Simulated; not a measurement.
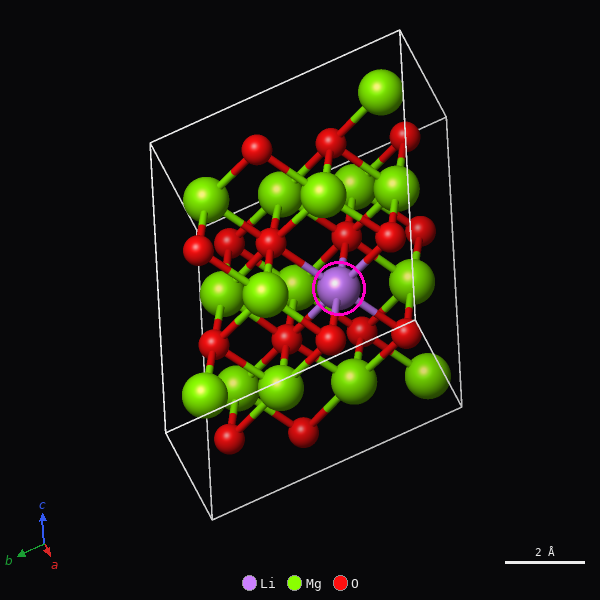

Shown here is a ball-and-stick view of the crystal, taken from a general direction. The supercell is outlined; an atom on or near a face, edge or corner is repeated at each equivalent position. The host is MgO, in a cell of 32 sites, and the cell is neutral. A ring marks the defect's site.

Question: What defect is present?

Answer: Lithium on a magnesium site (a substitutional impurity). It is bonded to six O in an octahedral arrangement at about 2.2 Å.

Level of theory and settings: unnamed code, DFT PBE, scalar-relativistic, plane waves, PAW, E_cut = 420 eV, k-points on a 2×2×2 grid, Gaussian smearing of 0.01 eV, collinear spins.

Question: Is the defect magnetic?

Answer: Yes, a net moment of 1.0 μB per cell in this solution, though bands are partly filled on the k-mesh, so it needn't be a moment of the defect.

The atoms were relaxed in the host's cell with DFT PBE, scalar-relativistic, plane waves, PAW.

Cost: the PBE relaxation behind this (32 atoms in its input) took 4.3 min of wall time on 4 threads of AMD EPYC (Zen 3), with a peak memory of 1.3 GiB. The machine was shared with other jobs. The program was a development build.
